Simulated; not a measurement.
# Ga₂AsP: a normal mode against strain, part 2 of 2

A grid of calculations on Ga₂AsP (R3m, No. 160; 4 atoms in the cell), to see where the energy is lowest and how it rises around there.

DFT PBE, scalar-relativistic, plane waves, PAW.

### Step 7. Grid point (0.056 Å, 0 %)

Contents of input.yaml:

```yaml
crystal:
  lattice:
    - [1.9883644758, 1.1479827653, 6.4980099556]
    - [-1.9883644758, 1.1479827653, 6.4980099556]
    - [0.0, -2.2959655307, 6.4980099556]
  atoms:
    - { symbol: Ga, position: [0.9955870737, 0.9955870737, 0.9955870737] }
    - { symbol: Ga, position: [0.5019300367, 0.5019300367, 0.5019300367] }
    - { symbol: P, position: [0.6239599247, 0.6239599247, 0.6239599247] }
    - { symbol: As, position: [0.1277036791, 0.1277036791, 0.1277036791] }
basis:
  ecutwfc: 420
kpoints:
  mp_grid: { grid: [9, 9, 9] }
hamiltonian:
  xc: pbe
  pseudopotentials: { kind: paw, paw: { folder: soft_1 } }
scf:
  occupations: { method: gaussian, width: 0.05 }
output:
  forces: true
  stress: true
  eigenvalues: true
```

Launch:

```sh
> dft run input.yaml --threads 1 --pin off --max-ram 2048MiB --backend cpu --events-out ev --progress --plain --runs-dir out
```

Log, shortened:

```text
[...]
SCF converged after 10 iterations
Free energy (F): -13179.359432 eV
[...]
E sigma→0 (E₀):  -13179.359432 eV
Fermi energy:    7.497085 eV
[...]
--- Forces (eV/Å), atoms counted from 1 ---
  atom   1  Ga     0.00000000    -0.00000000     0.45595541
  atom   2  Ga     0.00000000    -0.00000000     0.18841918
  atom   3  P     -0.00000000    -0.00000000     0.14009920
  atom   4  As     0.00000000     0.00000000    -0.78447542
[...]
--- Stress (GPa, compression-positive) ---
        0.670304       0.000000       0.000000
        0.000000       0.670304       0.000000
        0.000000       0.000000      -0.701283
  P = ⅓ Tr σ = 0.2131 GPa (2.131 kbar)
--- Band table (eV; the first three rows and the last of 85) ---
  k-point 0: bands = ["-27.8634", "-27.8634", "-27.8604", "-27.8537", "-27.8537", "-7.6743", "-7.6312", "-7.6312", "-7.5668", "-7.5668", "-7.5481", "-7.5009", "-7.5009", "-7.4287", "-7.4287", "-5.3218", "-3.5430", "0.7573", "5.8539", "5.8539", "7.0427", "7.0427", "7.1479", "7.8462", [...]
[...]
```

Run time: 13 s. Hardware: 1 thread of Intel Xeon Platinum 8488C (Sapphire Rapids), shared host; peak memory 0.5 GiB.

Energy on the map's scale: 34 meV.

### Step 8. The run at (0.111 Å, 2 %)

Contents of input.yaml:

```yaml
crystal:
  lattice:
    - [2.0281317653, 1.1709424206, 6.4980099556]
    - [-2.0281317653, 1.1709424206, 6.4980099556]
    - [0.0, -2.3418848413, 6.4980099556]
  atoms:
    - { symbol: Ga, position: [0.9937130678, 0.9937130678, 0.9937130678] }
    - { symbol: Ga, position: [0.5012299392, 0.5012299392, 0.5012299392] }
    - { symbol: P, position: [0.6228677267, 0.6228677267, 0.6228677267] }
    - { symbol: As, position: [0.1305507046, 0.1305507046, 0.1305507046] }
basis:
  ecutwfc: 420
kpoints:
  mp_grid: { grid: [9, 9, 9] }
hamiltonian:
  xc: pbe
  pseudopotentials: { kind: paw, paw: { folder: soft_1 } }
scf:
  occupations: { method: gaussian, width: 0.05 }
output:
  forces: true
  stress: true
  eigenvalues: true
```

Launch:

```sh
> dft run input.yaml --threads 1 --pin off --max-ram 2048MiB --backend cpu --events-out ev --progress --plain --runs-dir out
```

Log, shortened:

```text
Warning: RAYON_NUM_THREADS=1 ignored (pool sized by the plan → 1); use --threads N
[...]
[... 5 set-up lines as earlier in the session ...]
[...]
Crystal: 4 atoms, lattice volume = 92.590 Å³
Basis set: ecut = 420 eV, 1821 PW (Γ), FFT grids on a1−a3, a2−a3, a3, exchange–correlation on 60×60×96 points (8 copies of the dense FFT grid, shifted against one another)
Bands: 28, of which v1, the nominal top of the filled ones, is band 23 counted from 1 (22 counted from 0)
[... 2 set-up lines as earlier in the session ...]
k-points: 85 of 729 (time reversal used)
[...]
SCF iter   1: F=—  HF=-13179.503035 eV  |F-HF|=—  |Δ(HF+E_count)|=         —  Δρ=4.33e-2  dr2=1.25e0  ethr=3.10e-3  ⟨swp⟩=6.9  Hψ=11104  notcnv=0
[...]
SCF iter  10: F=-13179.255909 eV  HF=-13179.255909 eV  |F-HF|=5.95e-9  |Δ(HF+E_count)|=   1.95e-8  Δρ=3.14e-6  dr2=9.63e-9  ethr=1.93e-10  ⟨swp⟩=5.7  Hψ=10227  notcnv=0
[...]
SCF converged after 10 iterations
Free energy (F): -13179.255909 eV
[...]
E sigma→0 (E₀):  -13179.255909 eV
Entropy (-TS):   -0.000000 eV (-0.000 meV/atom)
Fermi energy:    6.906888 eV
[...]
--- Forces (eV/Å), atoms counted from 1 ---
  atom   1  Ga    -0.00000000    -0.00000000     0.67075136
  atom   2  Ga     0.00000000    -0.00000000     0.17632387
  atom   3  P      0.00000000    -0.00000000     0.36398797
  atom   4  As     0.00000000     0.00000000    -1.21107037
[...]
--- Stress (GPa, compression-positive) ---
       -2.226159       0.000000       0.000000
        0.000000      -2.226159      -0.000000
        0.000000      -0.000000      -1.621361
  P = ⅓ Tr σ = -2.0246 GPa (-20.246 kbar)
--- Band table (eV; the first three rows and the last of 85) ---
[... band rows left out ...]
[...]
```

Run time: 14 s. Hardware: 1 thread of Intel Xeon Platinum 8488C (Sapphire Rapids), shared host; peak memory 0.52 GiB.

That is 138 meV from the zero.

### Step 9. The run at (−0.056 Å, 0 %)

Contents of input.yaml:

```yaml
crystal:
  lattice:
    - [1.9883644758, 1.1479827653, 6.4980099556]
    - [-1.9883644758, 1.1479827653, 6.4980099556]
    - [0.0, -2.2959655307, 6.4980099556]
  atoms:
    - { symbol: Ga, position: [0.9993350853, 0.9993350853, 0.9993350853] }
    - { symbol: Ga, position: [0.5033302319, 0.5033302319, 0.5033302319] }
    - { symbol: P, position: [0.6261443205, 0.6261443205, 0.6261443205] }
    - { symbol: As, position: [0.1220096281, 0.1220096281, 0.1220096281] }
basis:
  ecutwfc: 420
kpoints:
  mp_grid: { grid: [9, 9, 9] }
hamiltonian:
  xc: pbe
  pseudopotentials: { kind: paw, paw: { folder: soft_1 } }
scf:
  occupations: { method: gaussian, width: 0.05 }
output:
  forces: true
  stress: true
  eigenvalues: true
```

Launch:

```sh
> dft run input.yaml --threads 1 --pin off --max-ram 2048MiB --backend cpu --events-out ev --progress --plain --runs-dir out
```

Log, shortened:

```text
[...]
SCF converged after 10 iterations
Free energy (F): -13179.352764 eV
[...]
E sigma→0 (E₀):  -13179.352764 eV
Fermi energy:    7.535625 eV
[...]
--- Forces (eV/Å), atoms counted from 1 ---
  atom   1  Ga     0.00000000     0.00000000    -0.64637153
  atom   2  Ga     0.00000000     0.00000000    -0.21157959
  atom   3  P      0.00000000     0.00000000    -0.14053511
  atom   4  As     0.00000000    -0.00000000     0.99847895
[...]
--- Stress (GPa, compression-positive) ---
       -0.611501       0.000000       0.000000
        0.000000      -0.611501      -0.000000
        0.000000      -0.000000       1.381363
  P = ⅓ Tr σ = 0.0528 GPa (0.528 kbar)
--- Band table (eV; the first three rows and the last of 85) ---
  k-point 0: bands = ["-27.8539", "-27.8444", "-27.8444", "-27.8333", "-27.8333", "-7.7320", "-7.6564", "-7.6564", "-7.5962", "-7.5962", "-7.5011", "-7.4638", "-7.4638", "-7.4007", "-7.4007", "-5.3063", "-3.4439", "0.4500", "5.8816", "5.8816", "6.8542", "7.2100", "7.2100", "7.8586", [...]
[...]
```

Wall time 14 s (1 thread of Intel Xeon Platinum 8488C (Sapphire Rapids), shared host); peak memory 0.5 GiB.

Energy on the map's scale: 41 meV.

### Step 10. Grid point (−0.056 Å, 2 %)

input.yaml, as its differences from that of step 9:

```diff
@@ -2,5 +2,5 @@
   lattice:
-    - [1.9883644758, 1.1479827653, 6.4980099556]
-    - [-1.9883644758, 1.1479827653, 6.4980099556]
-    - [0.0, -2.2959655307, 6.4980099556]
+    - [2.0281317653, 1.1709424206, 6.4980099556]
+    - [-2.0281317653, 1.1709424206, 6.4980099556]
+    - [0.0, -2.3418848413, 6.4980099556]
   atoms:
```

Launch:

```sh
> dft run input.yaml --threads 1 --pin off --max-ram 2048MiB --backend cpu --events-out ev --progress --plain --runs-dir out
```

Log, shortened:

```text
Warning: RAYON_NUM_THREADS=1 ignored (pool sized by the plan → 1); use --threads N
[...]
[... 5 set-up lines as earlier in the session ...]
[...]
Crystal: 4 atoms, lattice volume = 92.590 Å³
Basis set: ecut = 420 eV, 1821 PW (Γ), FFT grids on a1−a3, a2−a3, a3, exchange–correlation on 60×60×96 points (8 copies of the dense FFT grid, shifted against one another)
Bands: 28, of which v1, the nominal top of the filled ones, is band 23 counted from 1 (22 counted from 0)
[... 2 set-up lines as earlier in the session ...]
k-points: 85 of 729 (time reversal used)
[...]
SCF iter   1: F=—  HF=-13179.529565 eV  |F-HF|=—  |Δ(HF+E_count)|=         —  Δρ=4.31e-2  dr2=1.19e0  ethr=3.10e-3  ⟨swp⟩=6.8  Hψ=11109  notcnv=0
[...]
SCF iter  10: F=-13179.302296 eV  HF=-13179.302296 eV  |F-HF|=4.57e-9  |Δ(HF+E_count)|=   3.89e-8  Δρ=3.51e-6  dr2=1.03e-8  ethr=1.90e-10  ⟨swp⟩=5.9  Hψ=10481  notcnv=0
[...]
SCF converged after 10 iterations
Free energy (F): -13179.302296 eV
[...]
E sigma→0 (E₀):  -13179.302296 eV
Fermi energy:    6.888922 eV
[...]
--- Forces (eV/Å), atoms counted from 1 ---
  atom   1  Ga     0.00000000     0.00000000    -0.75707723
  atom   2  Ga     0.00000000     0.00000000    -0.34583343
  atom   3  P      0.00000000     0.00000000    -0.02879951
  atom   4  As     0.00000000    -0.00000000     1.13169553
[...]
--- Stress (GPa, compression-positive) ---
       -3.745837       0.000000       0.000000
        0.000000      -3.745837      -0.000000
        0.000000      -0.000000       0.709683
  P = ⅓ Tr σ = -2.2607 GPa (-22.607 kbar)
--- Band table (eV; the first three rows and the last of 85) ---
[... band rows left out ...]
[...]
```

It took 14 s on 1 thread of Intel Xeon Platinum 8488C (Sapphire Rapids), shared host; peak memory 0.48 GiB.

That is 91 meV from the zero.

### Step 11. All points together

25 points were computed. Energies in meV, from the relaxed high-symmetry cell:

```
equal normal strain along x and y (%) ↓, amplitude of mode 7 (240 cm⁻¹), largest displacement in the unstrained cell (Å) →  −0.111  −0.056  0.000  0.056  0.111
                                                                                                                         4     360     206    145    156    222
                                                                                                                         2     238      91     39     60    138
                                                                                                                         0     178      41      0     34    127
                                                                                                                        −2     193      69     44     95    206
                                                                                                                        −4     299     194    189    262    396
```

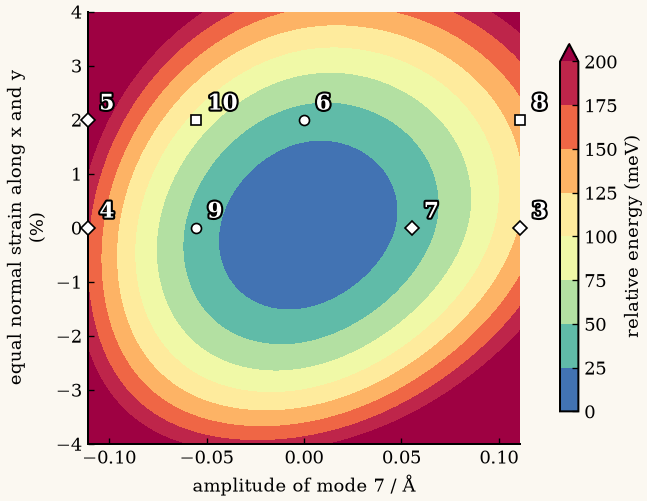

The map; numbers mark the steps of this session that print a point's run. The picture shows filled contours, one colour for all values above the top of the scale. Between grid points the surface is interpolated.

On the same grid, largest force on an atom (eV/Å):

```
equal normal strain along x and y (%) ↓, amplitude of mode 7 (240 cm⁻¹), largest displacement in the unstrained cell (Å) →  −0.111  −0.056  0.000  0.056  0.111
                                                                                                                         4    2.44    1.23   0.28   0.47   1.06
                                                                                                                         2    2.37    1.13   0.16   0.61   1.21
                                                                                                                         0    2.26    1.00   0.00   0.78   1.40
                                                                                                                        −2    2.11    0.82   0.20   1.01   1.64
                                                                                                                        −4    1.90    0.58   0.46   1.29   1.94
```

### Step 12. Summary of results

The summary covers parts 1 to 2.

| quantity | value |
| --- | --- |
| lowest point | (0.000 Å, 0 %), 0 meV |
| highest computed point | (0.111 Å, −4 %), 396 meV above the lowest |
| largest force on an atom (eV/Å) | 0.00 at (0.000 Å, 0 %) to 2.44 at (−0.111 Å, 4 %); 0.00 at the lowest point |
| time for all points | 5.3 min on 1 thread, shared host |

In words: The lowest computed point is at (0.000 Å, 0 %), which is the relaxed high-symmetry cell itself. No other kind of well shows on this grid. The highest computed point, (0.111 Å, −4 %), lies 396 meV above the lowest. Round the minimum the valley is somewhat tilted: raising the first coordinate shifts the best value of the second coordinate upwards (coupling k₁₂/√(k₁₁k₂₂) about −0.2). A rigid map gives upper bounds: relaxing the other coordinates can only lower a point.
